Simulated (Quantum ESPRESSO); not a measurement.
# Atoms in CaNi₂

CaNi₂ in the cubic space group Fd3̄m, with a = 7.064 Å. This is the relaxed structure, by PBEsol in Quantum ESPRESSO.

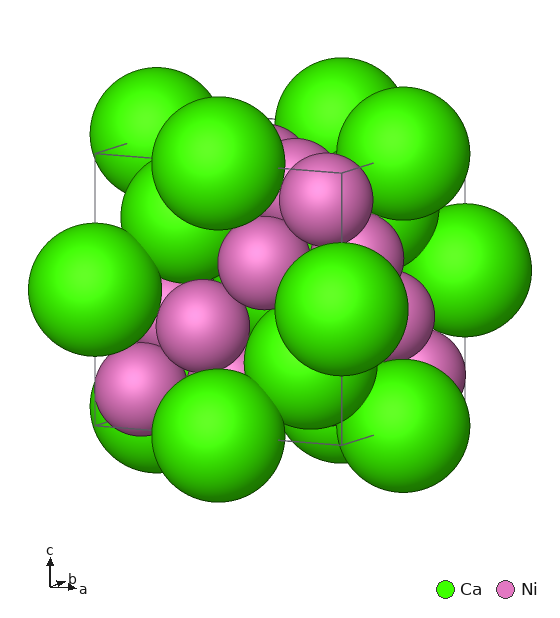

Balls are drawn so that nearest neighbours touch.

Around each Ca lie four Ca, at the corners of a regular tetrahedron, 3.06 Å away. Each Ni has six Ca and six Ni neighbours, six at 2.50 Å and six at 2.93 Å, at the corners of a distorted icosahedron.

With 8 formula units in a cell of 352.5 Å³ the density is 5.93 g/cm³.

Cost of the run (Quantum ESPRESSO's pw.x, cell relaxation, PBEsol, spin-polarised, CaNi2, 6 atoms, k-mesh 6×6×6, cutoff 1333.4 eV): 3.2 min of wall time on 8 MPI ranks of Arm Neoverse V2, shared host.

[This study's Quantum ESPRESSO runs used version 7.5.]
